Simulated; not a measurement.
# MgRh: vibrational heat capacity

MgRh, cubic, space group Pm3̄m (No. 221), a = 3.083 Å. The phonons behind the curve were computed with PBEsol from force constants that density-functional perturbation theory gave on 4 × 4 × 4 wavevectors, at the computed lattice constants.

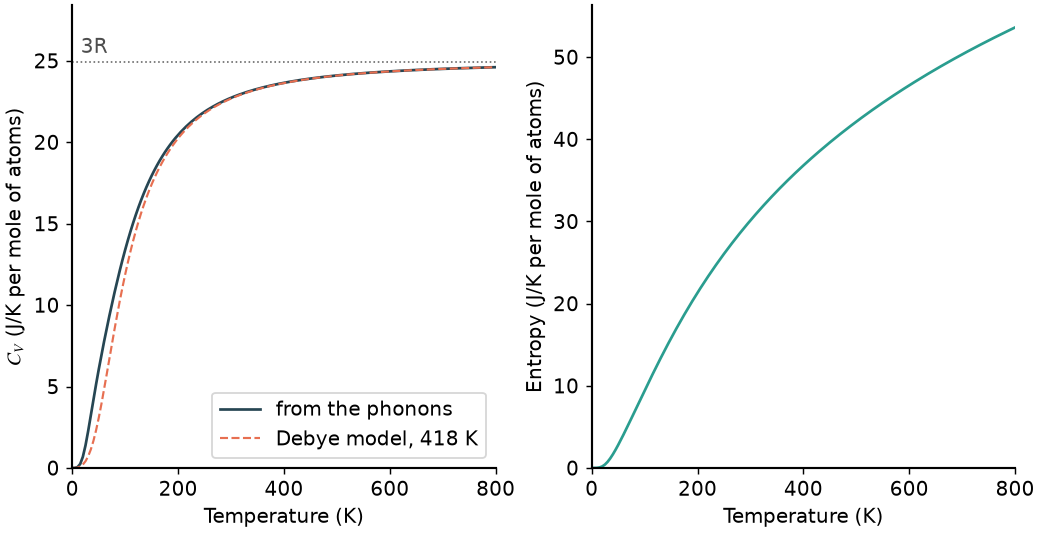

At 300 K the heat capacity is 22.7 J/K per mole of atoms, 91 % of the classical 3R = 24.9. It passes half of the classical value at 92 K. The highest phonon frequency is 330 cm⁻¹, which corresponds to 475 K: far below that temperature the stiffest modes are hardly excited. The dashed line is a Debye model with 418 K, taken from the second moment of the spectrum. It departs most near 55 K, where it is 3.0 J/K lower than the sum over the computed modes. The vibrational entropy at 300 K is 30.1 J/K per mole of atoms. The calculation is harmonic and at constant volume, so a measured heat capacity at constant pressure lies somewhat higher at high temperature.

The run (DFPT phonons, PBEsol, MgRh, 2 atoms, k-mesh 16×16×16, cutoff 420 eV, q-mesh 4×4×4) took 8.5 min on 4 threads of Arm Neoverse V1, shared host.
